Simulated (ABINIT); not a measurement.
# A GW run on VBiO4 (Clinobisvanite) in ABINIT, with inputs changed

What do changed inputs do to GW on VBiO4 (Clinobisvanite)?

Calculated with ABINIT 10.8.3; LDA and many-body steps on it, plane waves.

## (1) Set-up

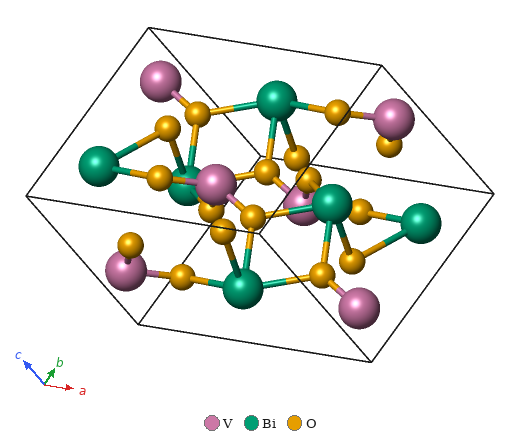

Start, viewed from a free direction; vanadium pink, bismuth teal, oxygen orange. This picture shows the conventional cell, with its axes. Some periodic images of atoms are drawn too.

The cell and positions come from the Crystallography Open Database and are kept as given unless a step says otherwise. Spin-orbit coupling is left out unless a step names it.

## (2) Screening, 2×2×2 mesh, 112 bands, screening to 87.1 eV

This step: ABINIT 10.8.3; RPA screening on LDA, plane waves, norm-conserving pseudopotentials.

The RPA dielectric matrix is built and inverted for each q.

run.abi reads:

```
acell 3*1.0 Angstrom
rprim 
  3.623583094700 -5.848600000000 -0.000000000000
  3.623583094700 5.848600000000 0.000000000000
  -3.550011012700 0.000000000000 3.647394391800
ntypat 3
znucl 23 83 8
natom 12
typat 1 1 2 2 3 3 3 3 3 3 3 3
xred 
  0.870000000000 0.130000000000 0.750000000000
  0.130000000000 0.870000000000 0.250000000000
  0.366500000000 0.633500000000 0.750000000000
  0.633500000000 0.366500000000 0.250000000000
  0.938300000000 0.354700000000 0.638800000000
  0.645300000000 0.061700000000 0.861200000000
  0.061700000000 0.645300000000 0.361200000000
  0.354700000000 0.938300000000 0.138800000000
  0.811300000000 0.709900000000 0.879600000000
  0.290100000000 0.188700000000 0.620400000000
  0.188700000000 0.290100000000 0.120400000000
  0.709900000000 0.811300000000 0.379600000000
pp_dirpath "pseudos"
pseudos "V.upf, Bi.upf, O.upf"
ecut 42
ngkpt 2 2 2
nshiftk 1
shiftk 0 0 0
kptopt 1
chksymbreak 0
istwfk *1
occopt 1
irdwfk 1
optdriver 3
nband 112
ecuteps 3.2
inclvkb 2
awtr 1
symchi 1
indata_prefix "in"
outdata_prefix "out"
tmpdata_prefix "tmp"
```

The run is started by

```bash
> OMP_NUM_THREADS=1 mpirun -n 16 abinit run.abi > log
```

The program printed:

```text
.Version 10.8.3 of ABINIT. v10.8.2 released Aug 2026.

 Symmetries : space group C2/c (# 15); Bravais mC (1-face-center monocl.)
[... echo of the input left out ...]
== DATASET  1 ==================================================================
-   mpi_nproc: 16, omp_nthreads: 1 (-1 if OMP is not activated)

--- !DatasetInfo
iteration_state: {dtset: 1, }
dimensions: {natom: 12, nkpt: 6, mband: 112, nsppol: 1, nspinor: 1, nspden: 1, mpw: 13580, }
cutoff_energies: {ecut:  42.0, pawecutdg:  -1.0, }
electrons: {nelect:   1.20000000E+02, charge:   0.00000000E+00, occopt:   1.00000000E+00, tsmear:   1.00000000E-02, }

 SCREENING: Calculation of the susceptibility and dielectric matrices

 Based on a program developped by R.W. Godby, V. Olevano, G. Onida, and L. Reining.
 Incorporated in ABINIT by V. Olevano, G.-M. Rignanese, and M. Torrent.
.Using double precision arithmetic ; gwpc =  8

[... cell and pseudopotentials left out ...]
--------------------------------------------------------------------------------

 ==== K-mesh for the wavefunctions ====
 Number of points in the irreducible wedge :     6
[... list of points left out ...]
 Together with  4 symmetry operations and time-reversal symmetry
 yields     8 points in the full Brillouin Zone.

 ==== Q-mesh for the screening function ====
 Number of points in the irreducible wedge :     6
[... list of points left out ...]
 Together with  4 symmetry operations and time-reversal symmetry
 yields     8 points in the full Brillouin Zone.

 setmesh: FFT mesh size selected  =    40x   40x   30
          total number of points  =        48000

 vcoul_init : cutoff-mode = AUXILIARY_FUNCTION
 q-points for optical limit:   1
     1)      0.000010    0.000020    0.000030

- screening: taking advantage of time-reversal symmetry
- Maximum band index for partially occupied states nbvw = 60
- Remaining bands to be divided among processors   nbcw = 52
- Number of bands treated by each node ~3

 Number of electrons calculated from density =  120.0000; Expected =  120.0000
 average of density, n =  0.115022
 r_s =    1.2756
 omega_plasma =   32.7150 [eV]

 calculating chi0 at frequencies [eV] :
  1    0.000000E+00    0.000000E+00
  2    0.000000E+00    3.271497E+01

--------------------------------------------------------------------------------
  q-point number  1        q = ( 0.000000, 0.000000, 0.000000) [r.l.u.]
--------------------------------------------------------------------------------
[... chi0 elements left out ...]
 For q-point:  0.000010 0.000020 0.000030
  dielectric constant =   7.6614
  dielectric constant without local fields =   8.7672

  Average fulfillment of the sum rule on Im[epsilon] for q-point    1 :     25.25  [%]
[... wings left out ...]
  q-point number  2        q = ( 0.500000, 0.000000, 0.000000) [r.l.u.]
--------------------------------------------------------------------------------
[... chi0 elements left out ...]
  Average fulfillment of the sum rule on Im[epsilon] for q-point    2 :     30.87  [%]

 [... 4 further q-points ...]
```

Wall time 37 s (16 MPI ranks of Arm Neoverse V2, shared host); peak memory 9.5 GiB; 9.8 min of CPU time.

Numbers from this step:

| Property | Result |
| --- | --- |
| ε∞ with local fields, on this mesh, along the program's q direction | 7.661 |
| the same without local fields | 8.767 |
| plasma frequency | 32.72 eV |
| plane waves in the screening matrix | 293 |

Local fields lower ε∞ by 13 %. On a Γ-centred mesh this coarse the value itself is usually too large, while a short band sum pulls it down.

## (3) Base

The self-energy is evaluated for the states that the input lists, and the levels follow from it, in one-shot runs by the linearised quasiparticle equation.

This step: G0W0 on LDA, plane waves, norm-conserving pseudopotentials.

Edit run.abi of step 2 so:

```diff
@@ -33,8 +33,19 @@
 irdwfk 1
-optdriver 3
+optdriver 4
 nband 112
+gwcalctyp 0
+ecutsigx 42
+symsigma 1
+nkptgw 3
+kptgw 
+  0.5000000000 0.0000000000 0.0000000000
+  0.5000000000 0.0000000000 0.5000000000
+  0.0000000000 0.0000000000 0.0000000000
+bdgw 
+  59 62
+  59 62
+  59 62
 ecuteps 3.2
-inclvkb 2
-awtr 1
-symchi 1
+irdscr 1
+ppmodel 1
 indata_prefix "in"
```

The program printed:

```text
.Version 10.8.3 of ABINIT. v10.8.2 released Aug 2026.

 Symmetries : space group C2/c (# 15); Bravais mC (1-face-center monocl.)
[... echo of the input left out ...]
== DATASET  1 ==================================================================
-   mpi_nproc: 16, omp_nthreads: 1 (-1 if OMP is not activated)

--- !DatasetInfo
iteration_state: {dtset: 1, }
dimensions: {natom: 12, nkpt: 6, mband: 112, nsppol: 1, nspinor: 1, nspden: 1, mpw: 13580, }
cutoff_energies: {ecut:  42.0, pawecutdg:  -1.0, }
electrons: {nelect:   1.20000000E+02, charge:   0.00000000E+00, occopt:   1.00000000E+00, tsmear:   1.00000000E-02, }

 SIGMA: Calculation of the GW corrections

 Based on a program developped by R.W. Godby, V. Olevano, G. Onida, and L. Reining.
 Incorporated in ABINIT by V. Olevano, G.-M. Rignanese, and M. Torrent.
.Using double precision arithmetic ; gwpc =  8

[... cell and pseudopotentials left out ...]
--------------------------------------------------------------------------------

 ==== K-mesh for the wavefunctions ====
 Number of points in the irreducible wedge :     6
[... list of points left out ...]
 Together with  4 symmetry operations and time-reversal symmetry
 yields     8 points in the full Brillouin Zone.

 ==== Q-mesh for screening function ====
 Number of points in the irreducible wedge :     6
[... list of points left out ...]
 Together with  4 symmetry operations and time-reversal symmetry
 yields     8 points in the full Brillouin Zone.

 vcoul_init : cutoff-mode = AUXILIARY_FUNCTION
 q-points for optical limit:   1
     1)      0.000010    0.000020    0.000030
 setmesh: FFT mesh size selected  =    60x   60x   48
          total number of points  =       172800

 Number of electrons calculated from density =  120.0000; Expected =  120.0000
 average of density, n =  0.115022
 r_s =    1.2756
 omega_plasma =   32.7150 [eV]

 === KS Band Gaps ===
  >>>> For spin  1
   Minimum direct gap =   2.3810 [eV], located at k-point      :   0.5000  0.0000  0.0000
   Fundamental gap    =   2.3357 [eV], Top of valence bands at :   0.5000  0.0000  0.0000
                                       Bottom of conduction at :   0.5000  0.0000  0.5000
 SIGMA fundamental parameters:
 PLASMON POLE MODEL  1
 number of plane-waves for SigmaX                13521
 number of plane-waves for SigmaC and W            293
 number of plane-waves for wavefunctions         13521
 number of bands                                   112
 number of independent spin polarizations            1
 number of spinorial components                      1
 number of k-points in IBZ                           6
 number of q-points in IBZ                           6
 number of symmetry operations                       4
 number of k-points in BZ                            8
 number of q-points in BZ                            8
 number of frequencies for dSigma/dE                 9
 frequency step for dSigma/dE [eV]                0.25
 number of omega for Sigma on real axis              0
 max omega for Sigma on real axis  [eV]           0.00
 zcut for avoiding poles [eV]                     0.10

 EPSILON^-1 parameters (SCR file):
 dimension of the eps^-1 matrix on file            293
 dimension of the eps^-1 matrix used               293
 number of plane-waves for wavefunctions         13521
 number of bands                                   112
 number of q-points in IBZ                           6
 number of frequencies                               2
 number of real frequencies                          1
 number of imag frequencies                          1

 matrix elements of self-energy operator (all in [eV])

 Perturbative Calculation

--- !SelfEnergy_ee
iteration_state: {dtset: 1, }
kpoint     : [   0.500,    0.000,    0.000, ]
spin       : 1
KS_gap     :    2.381
QP_gap     :    3.797
Delta_QP_KS:    1.416
data: !SigmaeeData |
     Band     E0 <VxcDFT>   SigX SigC(E0)      Z dSigC/dE  Sig(E)    E-E0       E
       59   4.997 -19.928 -23.460   4.501   0.765  -0.307 -19.186   0.742   5.739
       60   5.372 -19.694 -22.710   4.112   0.774  -0.291 -18.845   0.849   6.222
       61   7.753 -20.670 -13.778  -3.956   0.772  -0.296 -18.405   2.265  10.019
       62   8.176 -21.040 -14.121  -3.950   0.766  -0.305 -18.765   2.275  10.451

--- !SelfEnergy_ee
iteration_state: {dtset: 1, }
kpoint     : [   0.500,    0.000,    0.500, ]
spin       : 1
KS_gap     :    2.462
QP_gap     :    3.878
Delta_QP_KS:    1.416
data: !SigmaeeData |
     Band     E0 <VxcDFT>   SigX SigC(E0)      Z dSigC/dE  Sig(E)    E-E0       E
       59   4.988 -19.874 -23.741   4.788   0.762  -0.313 -19.173   0.702   5.690
       60   5.246 -19.530 -22.308   3.896   0.778  -0.286 -18.661   0.869   6.115
[...]
--- !SelfEnergy_ee
iteration_state: {dtset: 1, }
kpoint     : [   0.000,    0.000,    0.000, ]
spin       : 1
KS_gap     :    2.965
QP_gap     :    4.558
Delta_QP_KS:    1.593
data: !SigmaeeData |
     Band     E0 <VxcDFT>   SigX SigC(E0)      Z dSigC/dE  Sig(E)    E-E0       E
[...]
60   5.001 -20.090 -24.024   4.869   0.764  -0.310 -19.376   0.714   5.715
       61   7.966 -20.895 -14.084  -3.822   0.772  -0.296 -18.588   2.307  10.273
       62   8.407 -21.597 -14.660  -3.921   0.766  -0.306 -19.287   2.310  10.716

== END DATASET(S) ==============================================================
================================================================================

 -outvars: echo values of variables after computation  --------
           etotal      0.0000000000E+00
            nband         112
             nkpt           6
          spgroup          15
 [... the other variables as echoed above ...]

 Calculation completed.
```

Elapsed: 7.6 s, on 16 MPI ranks; peak memory 4.3 GiB.

This step gave:

| Quantity | Value |
| --- | --- |
| G0W0 gap on the points computed | 3.771 eV |
| starting gap on the mesh | 2.336 eV |
| k of the valence top | 0.5, 0, 0 |
| k of the conduction bottom | 0.5, 0, 0.5 |
| Z at the valence top | 0.774 |
| Z at the conduction bottom | 0.771 |
| least direct G0W0 gap on the computed points | 3.797 eV |

The gap on the mesh goes from 2.34 eV to 3.77 eV, a correction of +1.44 eV.

## (4) Exchange cutoff

Edit run.abi of step 3 so:

```diff
@@ -36,3 +36,3 @@
 gwcalctyp 0
-ecutsigx 42
+ecutsigx 84
 symsigma 1
```

The program printed:

```text
.Version 10.8.3 of ABINIT. v10.8.2 released Aug 2026.

 Symmetries : space group C2/c (# 15); Bravais mC (1-face-center monocl.)
[... echo of the input left out ...]
== DATASET  1 ==================================================================
-   mpi_nproc: 16, omp_nthreads: 1 (-1 if OMP is not activated)

--- !DatasetInfo
iteration_state: {dtset: 1, }
dimensions: {natom: 12, nkpt: 6, mband: 112, nsppol: 1, nspinor: 1, nspden: 1, mpw: 13580, }
cutoff_energies: {ecut:  42.0, pawecutdg:  -1.0, }
electrons: {nelect:   1.20000000E+02, charge:   0.00000000E+00, occopt:   1.00000000E+00, tsmear:   1.00000000E-02, }

 SIGMA: Calculation of the GW corrections

 Based on a program developped by R.W. Godby, V. Olevano, G. Onida, and L. Reining.
 Incorporated in ABINIT by V. Olevano, G.-M. Rignanese, and M. Torrent.
.Using double precision arithmetic ; gwpc =  8

[... cell and pseudopotentials left out ...]
--------------------------------------------------------------------------------

 ==== K-mesh for the wavefunctions ====
 Number of points in the irreducible wedge :     6
[... list of points left out ...]
 Together with  4 symmetry operations and time-reversal symmetry
 yields     8 points in the full Brillouin Zone.

 ==== Q-mesh for screening function ====
 Number of points in the irreducible wedge :     6
[... list of points left out ...]
 Together with  4 symmetry operations and time-reversal symmetry
 yields     8 points in the full Brillouin Zone.

 vcoul_init : cutoff-mode = AUXILIARY_FUNCTION
 q-points for optical limit:   1
     1)      0.000010    0.000020    0.000030
 setmesh: FFT mesh size selected  =    64x   64x   50
          total number of points  =       204800

 Number of electrons calculated from density =  120.0000; Expected =  120.0000
[...]
number of plane-waves for wavefunctions         13521
 number of bands                                   112
 number of q-points in IBZ                           6
 number of frequencies                               2
 number of real frequencies                          1
 number of imag frequencies                          1

 matrix elements of self-energy operator (all in [eV])

 Perturbative Calculation

--- !SelfEnergy_ee
iteration_state: {dtset: 1, }
kpoint     : [   0.500,    0.000,    0.000, ]
spin       : 1
KS_gap     :    2.381
QP_gap     :    3.795
Delta_QP_KS:    1.414
data: !SigmaeeData |
     Band     E0 <VxcDFT>   SigX SigC(E0)      Z dSigC/dE  Sig(E)    E-E0       E
       59   4.997 -19.928 -23.462   4.501   0.765  -0.307 -19.188   0.740   5.737
       60   5.372 -19.694 -22.712   4.112   0.774  -0.291 -18.846   0.848   6.220
       61   7.753 -20.670 -13.782  -3.956   0.772  -0.296 -18.408   2.262  10.015
[...]
--- !SelfEnergy_ee
iteration_state: {dtset: 1, }
kpoint     : [   0.500,    0.000,    0.500, ]
spin       : 1
KS_gap     :    2.462
QP_gap     :    3.876
Delta_QP_KS:    1.414
data: !SigmaeeData |
     Band     E0 <VxcDFT>   SigX SigC(E0)      Z dSigC/dE  Sig(E)    E-E0       E
[...]
--- !SelfEnergy_ee
iteration_state: {dtset: 1, }
kpoint     : [   0.000,    0.000,    0.000, ]
spin       : 1
KS_gap     :    2.965
QP_gap     :    4.556
Delta_QP_KS:    1.591
data: !SigmaeeData |
     Band     E0 <VxcDFT>   SigX SigC(E0)      Z dSigC/dE  Sig(E)    E-E0       E
[...]
61   7.966 -20.895 -14.089  -3.822   0.772  -0.296 -18.592   2.303  10.269
       62   8.407 -21.597 -14.665  -3.921   0.766  -0.306 -19.291   2.306  10.712

== END DATASET(S) ==============================================================
================================================================================

 -outvars: echo values of variables after computation  --------
           etotal      0.0000000000E+00
            nband         112
             nkpt           6
          spgroup          15
 [... the other variables as echoed above ...]

 Calculation completed.
```

It took 8.5 s on 16 MPI ranks; peak memory 4.7 GiB.

Numbers from this step:

| Property | Result |
| --- | --- |
| G0W0 gap on the points computed | 3.769 eV |
| starting gap on the mesh | 2.336 eV |
| k of the valence top | 0.5, 0, 0 |
| k of the conduction bottom | 0.5, 0, 0.5 |
| Z at the valence top | 0.774 |
| Z at the conduction bottom | 0.771 |
| least direct G0W0 gap on the computed points | 3.795 eV |

## (5) Fewer bands in the self-energy

Edit run.abi of step 4 so:

```diff
@@ -34,5 +34,5 @@
 optdriver 4
-nband 112
+nband 66
 gwcalctyp 0
-ecutsigx 84
+ecutsigx 42
 symsigma 1
```

The program printed:

```text
.Version 10.8.3 of ABINIT. v10.8.2 released Aug 2026.

 Symmetries : space group C2/c (# 15); Bravais mC (1-face-center monocl.)
[... echo of the input left out ...]
== DATASET  1 ==================================================================
-   mpi_nproc: 16, omp_nthreads: 1 (-1 if OMP is not activated)

--- !DatasetInfo
iteration_state: {dtset: 1, }
dimensions: {natom: 12, nkpt: 6, mband: 66, nsppol: 1, nspinor: 1, nspden: 1, mpw: 13580, }
cutoff_energies: {ecut:  42.0, pawecutdg:  -1.0, }
electrons: {nelect:   1.20000000E+02, charge:   0.00000000E+00, occopt:   1.00000000E+00, tsmear:   1.00000000E-02, }

 SIGMA: Calculation of the GW corrections

 Based on a program developped by R.W. Godby, V. Olevano, G. Onida, and L. Reining.
 Incorporated in ABINIT by V. Olevano, G.-M. Rignanese, and M. Torrent.
.Using double precision arithmetic ; gwpc =  8

[... cell and pseudopotentials left out ...]
--------------------------------------------------------------------------------

 ==== K-mesh for the wavefunctions ====
 Number of points in the irreducible wedge :     6
[... list of points left out ...]
 Together with  4 symmetry operations and time-reversal symmetry
 yields     8 points in the full Brillouin Zone.

 ==== Q-mesh for screening function ====
 Number of points in the irreducible wedge :     6
[... list of points left out ...]
 Together with  4 symmetry operations and time-reversal symmetry
 yields     8 points in the full Brillouin Zone.

 vcoul_init : cutoff-mode = AUXILIARY_FUNCTION
 q-points for optical limit:   1
     1)      0.000010    0.000020    0.000030
 setmesh: FFT mesh size selected  =    60x   60x   48
          total number of points  =       172800

 Number of electrons calculated from density =  120.0000; Expected =  120.0000
[...]
number of plane-waves for wavefunctions         13521
 number of bands                                   112
 number of q-points in IBZ                           6
 number of frequencies                               2
 number of real frequencies                          1
 number of imag frequencies                          1

 matrix elements of self-energy operator (all in [eV])

 Perturbative Calculation

--- !SelfEnergy_ee
iteration_state: {dtset: 1, }
kpoint     : [   0.500,    0.000,    0.000, ]
spin       : 1
KS_gap     :    2.381
QP_gap     :    3.601
Delta_QP_KS:    1.220
data: !SigmaeeData |
     Band     E0 <VxcDFT>   SigX SigC(E0)      Z dSigC/dE  Sig(E)    E-E0       E
       59   4.997 -19.928 -23.460   5.605   0.786  -0.273 -18.298   1.629   6.626
       60   5.372 -19.694 -22.710   5.293   0.798  -0.254 -17.878   1.816   7.189
       61   7.753 -20.670 -13.778  -3.051   0.790  -0.265 -17.634   3.036  10.790
[...]
--- !SelfEnergy_ee
iteration_state: {dtset: 1, }
kpoint     : [   0.500,    0.000,    0.500, ]
spin       : 1
KS_gap     :    2.462
QP_gap     :    3.630
Delta_QP_KS:    1.168
data: !SigmaeeData |
     Band     E0 <VxcDFT>   SigX SigC(E0)      Z dSigC/dE  Sig(E)    E-E0       E
[...]
--- !SelfEnergy_ee
iteration_state: {dtset: 1, }
kpoint     : [   0.000,    0.000,    0.000, ]
spin       : 1
KS_gap     :    2.965
QP_gap     :    4.493
Delta_QP_KS:    1.527
data: !SigmaeeData |
     Band     E0 <VxcDFT>   SigX SigC(E0)      Z dSigC/dE  Sig(E)    E-E0       E
[...]
61   7.966 -20.895 -14.084  -2.883   0.792  -0.263 -17.785   3.110  11.076
       62   8.407 -21.597 -14.660  -2.607   0.795  -0.259 -18.156   3.440  11.847

== END DATASET(S) ==============================================================
================================================================================

 -outvars: echo values of variables after computation  --------
           etotal      0.0000000000E+00
            nband          66
             nkpt           6
          spgroup          15
 [... the other variables as echoed above ...]

 Calculation completed.
```

It took 6.8 s on 16 MPI ranks; peak memory 4.3 GiB; 1.8 min of CPU time.

Numbers from this step:

```yaml
g0w0_gap_on_the_points_computed: 3.573 eV
starting_gap_on_the_mesh: 2.336 eV
k_of_the_valence_top: 0.5, 0, 0
k_of_the_conduction_bottom: 0.5, 0, 0.5
z_at_the_valence_top: 0.798
z_at_the_conduction_bottom: 0.79
least_direct_g0w0_gap_on_the_computed_points: 3.601 eV
```

[end of part 1 of 3]

[Paths, hosts, dates, memory and timing lines, banners, echoed tables and standing remarks are left out of the program output.]

[Logs are printed without paths, hosts, clocks, repeated set-up lines and the standing remarks that a program may print on its own settings, such as how far it seeks lower states.]

[Runs of the session that timed out or met a known fault of the program may be left out.]

[Hosts, paths, dates, database ids (printed as entryN), source tags and the programs' standing remarks are cut or masked in the printed files.]

[G0W0 gaps are taken among the corrected bands and points alone; a level outside them can change the order at an edge.]

[Where the unnamed code stands beside ABINIT at settings called matched, ABINIT's density can come from a denser mesh and the files from another edition; pairs whose starting gaps differed by over 0.03 eV were left out, so agreement reads better than it is.]
